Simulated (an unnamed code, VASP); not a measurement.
# Cross-check of GaN between VASP and the unnamed code

Wanted: the spread between two codes on one cell, functional and k mesh. The cell comes out of the VASP series on this material, whose earlier steps may have relaxed, scaled or displaced it; both programs get it as it stands.

Main program and level: unnamed code; plane waves, with VASP 6.6.1 beside it; relaxation of cell and atoms at r2SCAN.

## Step 1: Starting point

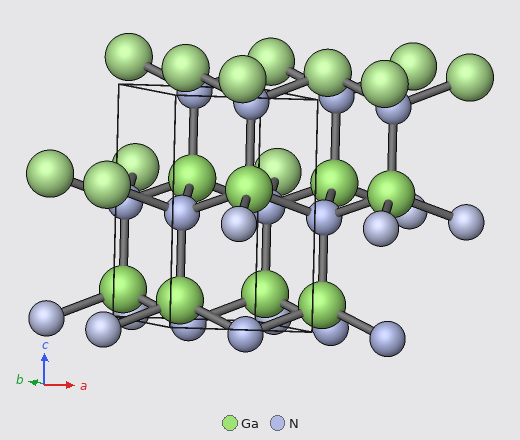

Start, viewed slightly off an axis; gallium green, nitrogen light blue. 2×2×1 cells are drawn. Some periodic images of atoms are drawn too.

Coordinates:

```cif
data_structure
_symmetry_space_group_name_H-M 'P 1'
_symmetry_Int_Tables_number 1
_cell_length_a 3.1897
_cell_length_b 3.1897
_cell_length_c 5.1932
_cell_angle_alpha 90.000
_cell_angle_beta 90.000
_cell_angle_gamma 120.000
_cell_volume 45.76
loop_
_atom_site_label
_atom_site_type_symbol
_atom_site_fract_x
_atom_site_fract_y
_atom_site_fract_z
_atom_site_occupancy
Ga1 Ga 0.33333 0.66667 0.09163 1
Ga2 Ga 0.66667 0.33333 0.59163 1
N3 N 0.33333 0.66667 0.46837 1
N4 N 0.66667 0.33333 0.96837 1
```

## Step 2: VASP: relaxation of cell and atoms, r2SCAN

The relaxed volume is the usual yardstick between codes: its relative difference is about their pressure difference at one cell divided by the bulk modulus.

Lines of VASP's logs that name or quote its potential files are left out.

INCAR

```
SYSTEM = GaN
PREC = Accurate
ENCUT = 520
EDIFF = 1E-06
NELM = 100
ISMEAR = 0
SIGMA = 0.03
LREAL = .FALSE.
ALGO = Normal
METAGGA = R2SCAN
LASPH = .TRUE.
NBANDS = 24
LORBIT = 11
LWAVE = .FALSE.
LCHARG = .FALSE.
KPAR = 8
IBRION = 2
NSW = 50
ISIF = 3
EDIFFG = -0.006
```

POSCAR

```
GaN
1.0
    3.1897496878      0.0000000000      0.0000000000
   -1.5948748439      2.7624042613      0.0000000000
    0.0000000000      0.0000000000      5.1932278434
Ga N
2 2
Direct
    0.3333333333      0.6666666667      0.0916301558
    0.6666666667      0.3333333333      0.5916301558
    0.3333333333      0.6666666667      0.4683698442
    0.6666666667      0.3333333333      0.9683698442
```

KPOINTS

```
Automatic mesh
0
Gamma
8 8 4
0 0 0
```

PAW data sets: Ga_d and N (PBE family, release 64).

Started as:

```sh
> mpirun -np 8 vasp_std
```

Numbers of over 12 decimals in the logs are rounded to 6 here.

What it wrote:

```text
[banner, memory and clock lines left out]
running    8 mpi-ranks, on    1 nodes
 distrk:  each k-point on    1 cores,    8 groups
 distr:  one band on    1 cores,    1 groups

 POSCAR found type information on POSCAR GaN
 POSCAR found :  2 types and       4 ions
|                                                                             |
|           W    W    AA    RRRRR   N    N  II  N    N   GGGG   !!!           |
|           W    W   A  A   R    R  NN   N  II  NN   N  G    G  !!!           |
|           W    W  A    A  R    R  N N  N  II  N N  N  G       !!!           |
|           W WW W  AAAAAA  RRRRR   N  N N  II  N  N N  G  GGG   !            |
|           WW  WW  A    A  R   R   N   NN  II  N   NN  G    G                |
|           W    W  A    A  R    R  N    N  II  N    N   GGGG   !!!           |
|                                                                             |
|     For optimal performance we recommend to set                             |
|       NCORE = 2 up to number-of-cores-per-socket                            |
|     NCORE specifies how many cores store one orbital (NPAR=cpu/NCORE).      |
|     This setting can greatly improve the performance of VASP for DFT.       |
|     The default, NCORE=1 might be grossly inefficient on modern             |
|     multi-core architectures or massively parallel machines. Do your        |
|     Unfortunately you need to use the default for GW and RPA                |
|     calculations (for HF NCORE is supported but not extensively tested      |
|     yet).                                                                   |
|                                                                             |

|                                                                             |
|               ----> ADVICE to this user running VASP <----                  |
|                                                                             |
|     You enforced a specific xc type in the INCAR file but a different       |
|     [... a line on the potential file left out ...]
|     I HOPE YOU KNOW WHAT YOU ARE DOING!                                     |
|                                                                             |

 LDA part: xc-table for (None), standard interpolation
 POSCAR, INCAR and KPOINTS ok, starting setup
 FFT: planning ... GRIDC
 FFT: planning ... GRID_SOFT
 FFT: planning ... GRID
 WAVECAR not read
 entering main loop
       N       E                     dE             d eps       ncg     rms          rms(c)
DAV:   1     0.255512186668E+03    0.25551E+03   -0.18631E+04  1504   0.286E+03
DAV:   2    -0.190790058375E+02   -0.27459E+03   -0.26332E+03  1584   0.527E+02
DAV:   3    -0.526004768605E+02   -0.33521E+02   -0.33247E+02  1712   0.148E+02
DAV:   4    -0.536346120288E+02   -0.10341E+01   -0.10325E+01  1848   0.294E+01
DAV:   5    -0.536511373677E+02   -0.16525E-01   -0.16521E-01  1712   0.330E+00    0.102E+01
DAV:   6    -0.435817247018E+02    0.10069E+02   -0.89685E+00  2440   0.544E+01    0.309E+00
DAV:   7    -0.438025867319E+02   -0.22086E+00   -0.19975E+00  1624   0.108E+01    0.265E+00
DAV:   8    -0.438256433217E+02   -0.23057E-01   -0.10829E-01  2040   0.704E+00    0.691E-01
DAV:   9    -0.438224723819E+02    0.31709E-02   -0.45638E-02  2336   0.314E+00    0.166E-01
DAV:  10    -0.438227055978E+02   -0.23322E-03   -0.46982E-03  2160   0.790E-01    0.633E-02
DAV:  11    -0.438228577725E+02   -0.15217E-03   -0.41266E-04  1544   0.181E-01    0.241E-02
DAV:  12    -0.438228675255E+02   -0.97529E-05   -0.20937E-05  2040   0.656E-02    0.140E-02
DAV:  13    -0.438228649930E+02    0.25324E-05   -0.34457E-06  1688   0.427E-02    0.674E-03
DAV:  14    -0.438228644836E+02    0.50940E-06   -0.28402E-06  1504   0.138E-02
   1 F= -.43822864E+02 E0= -.43822864E+02  d E =-.438229E+02
 curvature:   0.00 expect dE= 0.000E+00 dE for cont linesearch  0.000E+00
 trial: gam= 0.00000 g(F)=  0.146E-07 g(S)=  0.209E-05 ort = 0.000E+00 (trialstep = 0.100E+01)
 search vector abs. value=  0.211E-05
 reached required accuracy - stopping structural energy minimisation
```

From OUTCAR (step 2):

```text
ion  position               nearest neighbor table
   1  0.333  0.667  0.092-   4 1.95   4 1.95   4 1.95   3 1.96
   2  0.667  0.333  0.592-   3 1.95   3 1.95   3 1.95   4 1.96
   3  0.333  0.667  0.468-   2 1.95   2 1.95   2 1.95   1 1.96
   4  0.667  0.333  0.968-   1 1.95   1 1.95   1 1.95   2 1.96

  LATTYP: Found a hexagonal cell.
 ALAT       =     3.1897496878
 C/A-ratio  =     1.6280988641

 Subroutine GETGRP returns: Found 12 space group operations
 (whereof  6 operations were pure point group operations)

The static configuration has the point symmetry C_3v.
 The point group associated with its full space group is C_6v.

 Found     30 irreducible k-points:

   k-points           NKPTS =     30   k-points in BZ     NKDIM =     30   number of bands    NBANDS=     24

   dimension x,y,z NGX =    24 NGY =   24 NGZ =   40
   dimension x,y,z NGXF=    48 NGYF=   48 NGZF=   80

   ENCUT  =  520.0 eV  38.22 Ry    6.18 a.u.   5.93  5.93  9.66*2*pi/ulx,y,z

   NELECT =      36.0000    total number of electrons

 k-points in reciprocal lattice and weights: Automatic mesh
   0.00000000  0.00000000  0.00000000       0.004
   0.12500000  0.00000000  0.00000000       0.023
   0.25000000  0.00000000  0.00000000       0.023
   0.37500000  0.00000000  0.00000000       0.023
   0.50000000  0.00000000  0.00000000       0.012
   0.12500000  0.12500000  0.00000000       0.023
   0.25000000  0.12500000  0.00000000       0.047
   0.37500000  0.12500000  0.00000000       0.047
   0.25000000  0.25000000  0.00000000       0.023
[...]
0.25000000  0.25000000  0.50000000       0.023
   0.37500000  0.25000000  0.50000000       0.023

 average (electrostatic) potential at core
       1 -68.2998       2 -68.2998       3 -64.9584       4 -64.9584

 E-fermi :   5.2193

 k-point     1 :       0.0000    0.0000    0.0000
  band No.  band energies     occupation
    ...
     14       3.9753      2.00000
     15       3.9753      2.00000
     16       5.0003      2.00000
     17       5.0361      2.00000
     18       5.0361      2.00000
     19       7.3386      0.00000
     20       9.8069      0.00000
     21      14.9610      0.00000
     22      15.5870      0.00000
     23      15.5871      0.00000
    ...

 k-point     2 :       0.1250    0.0000    0.0000
  band No.  band energies     occupation
    ...
     14       2.9144      2.00000
     15       3.6587      2.00000
     16       3.8791      2.00000
     17       4.8406      2.00000
     18       4.8942      2.00000
     19       8.3904      0.00000
     20      10.6851      0.00000
     21      14.3105      0.00000
     22      14.8440      0.00000
     23      15.9841      0.00000
    ...

 k-point     3 :       0.2500    0.0000    0.0000
  band No.  band energies     occupation
    ...
     14       0.9795      2.00000
     15       2.1179      2.00000
     16       3.0021      2.00000
     17       4.3187      2.00000
     18       4.5274      2.00000
     19       9.7822      0.00000
     20      11.5237      0.00000
     21      12.9772      0.00000
     22      14.2070      0.00000
     23      15.9257      0.00000
    ...

  Total       -0.0053465     -0.0053465      0.0107945      0.0000000     -0.0000000      0.0000000
  in kB       -0.1871967     -0.1871967      0.3779467      0.0000000     -0.0000000      0.0000000
  external PRESSURE =       0.0011844 kB  Pullay stress =       0.0000000 kB

  energy-cutoff  :      520.00
  volume of cell :       45.76
      direct lattice vectors                 reciprocal lattice vectors
     3.189749688  0.000000000  0.000000000     0.313504224  0.181001748  0.000000000
    -1.594874844  2.762404261  0.000000000     0.000000000  0.362003496  0.000000000
     0.000000000  0.000000000  5.193227843     0.000000000  0.000000000  0.192558468

 POSITION                                       TOTAL-FORCE (eV/Angst)
 -----------------------------------------------------------------------------------
     -0.00000      1.84160      0.47586        -0.000000      0.000000      0.000275
      1.59487      0.92080      3.07247        -0.000000      0.000000      0.000275
     -0.00000      1.84160      2.43235         0.000000      0.000000     -0.000275
      1.59487      0.92080      5.02897         0.000000      0.000000     -0.000275
 -----------------------------------------------------------------------------------
    total drift:                                0.000001      0.000003      0.014864

  FREE ENERGIE OF THE ION-ELECTRON SYSTEM (eV)
  ---------------------------------------------------
  free  energy   TOTEN  =       -43.8228644836 eV

  energy  without entropy=      -43.8228644836  energy(sigma->0) =      -43.82286448

 reached required accuracy - stopping structural energy minimisation

 total charge
# of ion       s       p       d       tot
------------------------------------------
    1        0.754   0.874  10.190  11.818
    2        0.754   0.874  10.190  11.818
    3        1.232   2.544   0.000   3.776
    4        1.232   2.544   0.000   3.776
--------------------------------------------------
tot          3.970   6.837  20.380  31.188

[... 3 further parts left out ...]
```

## Step 3: unnamed code: relaxation of cell and atoms, r2SCAN

The unnamed code runs on its default PAW (the set named soft_2) files.

The same cell, functional, mesh and smearing now go to the unnamed code, which takes its cutoff from its data sets.

input.yaml

```yaml
crystal:
  lattice:
    - [3.1897496878, 0.0, 0.0]
    - [-1.5948748439, 2.7624042613, 0.0]
    - [0.0, 0.0, 5.1932278434]
  atoms:
    - { symbol: Ga, position: [0.3333333333, 0.6666666667, 0.0916301558] }
    - { symbol: Ga, position: [0.6666666667, 0.3333333333, 0.5916301558] }
    - { symbol: "N", position: [0.3333333333, 0.6666666667, 0.4683698442] }
    - { symbol: "N", position: [0.6666666667, 0.3333333333, 0.9683698442] }
hamiltonian:
  xc: r2scan
  pseudopotentials: { kind: paw }
kpoints:
  mp_grid: { grid: [8, 8, 4] }
scf:
  occupations: { method: gaussian, width: 0.03 }
relax:
  f_tol: 0.01
  max_steps: 60
  cell: { stress_tol: 0.05 }
output:
  forces: true
  stress: true
  write_density: true
  write_potential: true
  elf: true
  volumetric_format: npy
```

Started as:

```sh
> dft run input.yaml --threads 4 --pin off --max-ram 9216MiB --backend cpu --events-out ev --progress --plain --runs-dir out
```

What it wrote:

```text
Engine: dft, x86_64-unknown-linux-gnu
Pseudopotentials: kind: paw
Pseudopotential: Ga, paw, valence charge 13, recommended cutoff 500 eV (meta_gga), Ga.paw
Pseudopotential: N, paw, valence charge 5, recommended cutoff 500 eV (meta_gga), N.paw
Functional definition: r2SCAN
  parameter k0 = 0.174
  parameter k1 = 0.065
  parameter a1 = 4.9479
  exchange = r2scan_x(k0 = k0, k1 = k1, a1 = a1)
  correlation = r2scan_c
Crystal: 4 atoms, lattice volume = 45.759 Å³
Basis set: ecut = 500 eV, 1141 PW (Γ), exchange–correlation on 96×96×160 points (64 copies of the dense FFT grid, shifted against one another)
Bands: 22, of which v1, the nominal top of the filled ones, is band 18 counted from 1 (17 counted from 0)
Symmetry: 12 space group operations
Space group: P63mc (ITA 186), of the structure as read, at distance tolerance 3.6e-5 Å
k-points: 30 of 256 (time reversal used)
Non-local potential: Ga, projectors of the file, l = 0: 2, l = 1: 2, l = 2: 3, l = 3: 1
Non-local potential: N, projectors of the file, l = 0: 2, l = 1: 2, l = 2: 1
PAW form: soft (Blöchl's): semilocal exchange-correlation on the pseudo side does not see the compensation charge
PAW frozen core: Ga, regenerated for the run's functional (the file was generated under x = pbe(κ = 0.804, μ = 0.219515), c = pbe(β = 0.066725))
PAW frozen core: N, regenerated for the run's functional (the file was generated under x = pbe(κ = 0.804, μ = 0.219515), c = pbe(β = 0.066725))
PAW one-centre angular grid: Ga, 590 points (default); XC on 160 Gauss nodes
PAW one-centre angular grid: N, 302 points (default); XC on 160 Gauss nodes
Initial density: superposition of atomic densities (neutral atoms: chi_scale 0, normalization atom), corrected by the library's trained network
Initial wavefunctions: pseudopotential atomic-orbital guess
Functional: x = r2scan, c = r2scan; τ floored in thin density (d = 2e-4 eV/Å³)
SCF iter   1: F=—  HF=-8352.711246 eV  |F-HF|=—  |Δ(HF+E_count)|=         —  Δρ=1.25e-2  dr2=2.67e-2  dr2_τ=1.88e-1  ethr=1.77e-3  ⟨swp⟩=5.6  Hψ=2717  notcnv=0
preconditioner: auto → Resta (q_TF=auto, 2.621 Å⁻¹)  ε∞=4.5  [insulator: Δε(μ)=2.270 eV  Ē_g=17.604 eV  σ=0.030 eV  W_gap=1.00  n_scr=22 (ndim 8)  ℏωp=32.9 eV  f_vac=0.009  D(μ)=0.00/eV (n_scr^D=0)  ε∞_Penn≈4.5]
SCF iter   2: F=—  HF=-8352.773446 eV  |F-HF|=—  |Δ(HF+E_count)|=   6.22e-2  Δρ=5.84e-3  dr2=9.46e-3  dr2_τ=3.15e-4  ethr=7.41e-5  ⟨swp⟩=2.9  Hψ=1626  notcnv=0
SCF iter   3: F=—  HF=-8352.772924 eV  |F-HF|=—  |Δ(HF+E_count)|=   5.22e-4  Δρ=3.68e-3  dr2=2.65e-3  dr2_τ=8.80e-5  ethr=2.63e-5  ⟨swp⟩=3.0  Hψ=1263  notcnv=0
SCF iter   4: F=—  HF=-8352.772942 eV  |F-HF|=—  |Δ(HF+E_count)|=   1.79e-5  Δρ=2.96e-4  dr2=2.12e-5  dr2_τ=8.19e-6  ethr=7.35e-6  ⟨swp⟩=2.8  Hψ=1229  notcnv=0
SCF iter   5: F=—  HF=-8352.772965 eV  |F-HF|=—  |Δ(HF+E_count)|=   2.34e-5  Δρ=1.29e-4  dr2=4.00e-6  dr2_τ=4.34e-7  ethr=5.88e-8  ⟨swp⟩=2.0  Hψ=1129  notcnv=0
SCF iter   6: F=—  HF=-8352.772970 eV  |F-HF|=—  |Δ(HF+E_count)|=   4.44e-6  Δρ=3.52e-5  dr2=5.98e-7  dr2_τ=2.75e-8  ethr=1.11e-8  ⟨swp⟩=2.7  Hψ=1200  notcnv=0
SCF iter   7: F=—  HF=-8352.772970 eV  |F-HF|=—  |Δ(HF+E_count)|=   6.87e-9  Δρ=1.76e-5  dr2=1.40e-7  dr2_τ=8.71e-9  ethr=2.78e-10  ⟨swp⟩=8.1  Hψ=4531  notcnv=0
SCF iter   8: F=-8352.772970 eV  HF=-8352.772970 eV  |F-HF|=1.61e-8  |Δ(HF+E_count)|=   2.28e-8  Δρ=7.84e-6  dr2=2.80e-8  dr2_τ=4.69e-10  ethr=2.78e-10  ⟨swp⟩=7.0  Hψ=3654  notcnv=0
SCF 1 converged in 8 iterations: F = -8352.772970 eV  dr2 = 2.80e-8
  greatest PAW one-centre occupation: 0.995 electrons in one spin orbital (limit 2), on the Ga atom at site 1 (counted from 0), in its partial waves of l = 2
relax step   1: F+E_penalty+E_count = -8352.77296970 eV  Δ(F+E_penalty+E_count) = +0.000e0 eV  max|allowed force component| = 5.418e-3 eV/Å  Δτ_max = 0.0000 Å  P = -1.176 GPa  Ω = 45.759 Å³  (8 SCF iters, dr2 threshold 1.00e-7 eV, accepted)
[...]
relax step   2: F+E_penalty+E_count = -8352.77394906 eV  Δ(F+E_penalty+E_count) = -9.794e-4 eV  max|allowed force component| = 3.562e-3 eV/Å  Δτ_max = 0.0000 Å  P = -0.450 GPa  Ω = 45.588 Å³  energy of the carried Pulay correction = +1.061e-4 eV  (5 SCF iters, dr2 threshold 4.00e-7 eV, accepted)
[...]
relax step   3: F+E_penalty+E_count = -8352.77416179 eV  Δ(F+E_penalty+E_count) = -2.127e-4 eV  max|allowed force component| = 1.226e-3 eV/Å  Δτ_max = 0.0000 Å  P = +0.006 GPa  Ω = 45.482 Å³  energy of the carried Pulay correction = +1.717e-4 eV  (5 SCF iters, dr2 threshold 4.00e-7 eV, accepted)
[...]
relax step   4: F+E_penalty+E_count = -8352.77402355 eV  Δ(F+E_penalty+E_count) = +1.382e-4 eV  max|allowed force component| = 1.216e-3 eV/Å  Δτ_max = 0.0000 Å  P = +0.005 GPa  Ω = 45.482 Å³  stress off target by 1.12e-2 GPa  SCF on the basis re-selected at this cell (its energy is not comparable with the rows above)  (6 SCF iters)
basis re-selected at this cell: Δ(F+E_penalty+E_count) = +1.382e-4 eV, ΔP = -0.001 GPa vs the last step (what re-selecting the basis moved, of the pressure what is left beyond the Pulay correction that the steps carried, after the strain that the cell walked since its last selection, with what the two solves' SCF thresholds leave and, on support functions, any second-order correction that the steps lacked; it is no m [...]
SCF converged after 6 iterations
Free energy (F): -8352.774024 eV
Harris-Foulkes:  -8352.774024 eV  (|F-HF|=3.64e-12)
Internal energy: -8352.774024 eV  (E = F + TS)
E sigma→0 (E₀):  -8352.774024 eV
Fermi energy:    10.663295 eV
--- Per-component energies (eV) ---
  E_band       = -29.625755
  E_kinetic    = 494.373951
  E_local      = -3903.961726  (includes V_loc(G=0)·N_el)
  E_nonlocal   = 952.981005
  E_hartree    = 1801.745157
  E_xc         = -243.549112
  E_vxc        = -287.265524  (∫ρ·V_xc dr)
  E_paw        = -4274.777311  (= ΣΔE_a)
  E_vpaw       = -904.925214  (= ΣTr[D̂ρ^β])
  E_aug_tail   = -0.000045  (compensation charges beyond the density's cutoff)
  E_vtau       = 15.681592  (kinetic-family band-sum trace: ∫τ·v_τ [+ j·A + Jᵃ·Aᵃ] dr)
  E_ewald      = -3178.220673
  E_core_change = -1.365269  (= ΣΔE_core)
  E_smearing   = -0.000000  (= −TS)
  E_closure    = -0.000000  (closes the sum)
  Σ components = -8352.774024   (vs F -8352.774024, Δ=0.00e0)
--- Forces (eV/Å), atoms counted from 1 ---
  atom   1  Ga    -0.00000000     0.00000000    -0.00121096
  atom   2  Ga    -0.00000000    -0.00000000    -0.00121096
  atom   3  N      0.00000000     0.00000000     0.00122096
  atom   4  N      0.00000000     0.00000000     0.00122096
  max |Σ_I F_I| component: 2.00e-5 eV/Å
--- Stress (GPa, compression-positive) ---
        0.001554       0.000000      -0.000000
        0.000000       0.001554       0.000000
       -0.000000       0.000000       0.011181
  P = ⅓ Tr σ = 0.0048 GPa (0.048 kbar)
--- Band table (eV; the first three rows and the last of 30) ---
  k-point 0: bands = [... 14 lower, 8.4199, 9.4514, 9.4876, 9.4876, 11.8387, 14.3222, 19.4589, 20.0872]
  k-point 1: bands = [... 14 lower, 8.5698, 8.5698, 9.3248, 9.3248, 13.0479, 14.4241, 19.0393, 19.7689]
  k-point 2: bands = [... 14 lower, 8.9408, 8.9408, 8.9408, 8.9408, 14.2684, 14.2684, 18.6840, 18.6840]
  k-point 29: bands = [... 14 lower, 5.4846, 5.4846, 7.9291, 7.9291, 16.1001, 16.1001, 17.8223, 17.8223]
--- Relaxed structure (3 steps of the walk, 3 accepted, 1 SCFs on fresh bases) ---
  F+E_penalty+E_count = -8352.77402355 eV   max|allowed force component| = 1.216e-3 eV/Å   (the final SCF, on the basis selected at the relaxed cell)
  cell:  # Å, volume = 45.4823 Å³
    - [3.183086, 0.0, 0.0]
    - [-1.591543, 2.756634, 0.0]
    - [0, 0.0, 5.183399]
  atoms:
    - { symbol: Ga, position: [0.333333, 0.666667, 0.091620] }
    - { symbol: Ga, position: [0.666667, 0.333333, 0.591620] }
    - { symbol: N, position: [0.333333, 0.666667, 0.468380] }
    - { symbol: N, position: [0.666667, 0.333333, 0.968380] }
```

Wall time 9.3 s (4 threads of AMD EPYC 9R45, shared host); peak memory 0.6 GiB; 12 s of CPU time.

## Step 4: Side by side

Known differences besides the PAW data sets themselves: VASP keeps PBE cores, the unnamed code makes them for the functional; both relaxations stop at a tolerance, which leaves soft axes loose, and VASP keeps its plane-wave basis; the cutoff is 500 eV in the unnamed code and 520 eV in VASP; the unnamed code adds a Pulay correction to the stress that steers its cell, VASP none. Total energies have different zeros and are not compared.

Both answers:

```tsv
quantity	unnamed code	VASP	difference
volume (Å³)	45.48	45.76	-0.61 %
edge a after relaxation, in the typed setting (Å)	3.183	3.190	-0.21 %
edge c after relaxation, in the typed setting (Å)	5.183	5.193	-0.19 %
```

The walks stopped with 0.00 GPa left in the unnamed code and 0.00 GPa in VASP; each walk ends within a tolerance, so the volume difference is uncertain by about these residues over the bulk modulus, most in soft cells.

## Step 5: What came out

```
difference in volume (relaxation of cell and atoms, r2SCAN) : -0.61 %
```

What this shows: The difference in volume is -0.61 % (relaxation of cell and atoms, r2SCAN), within the 1.2 % picked in this series as the mark of a large difference, as far as the stopping tolerances let one tell. How closely two codes agree says nothing of how well the functional describes the real material.

[Lines on the potential files, build, host, timing and source positions are cut from VASP's logs without a mark.]

[Logs are printed without paths, hosts, clocks, repeated set-up lines and the standing remarks that a program may print on its own settings, such as how far it seeks lower states.]

[Hosts, paths, dates, database ids (printed as entryN), source tags and the programs' standing remarks are cut or masked in the printed files.]
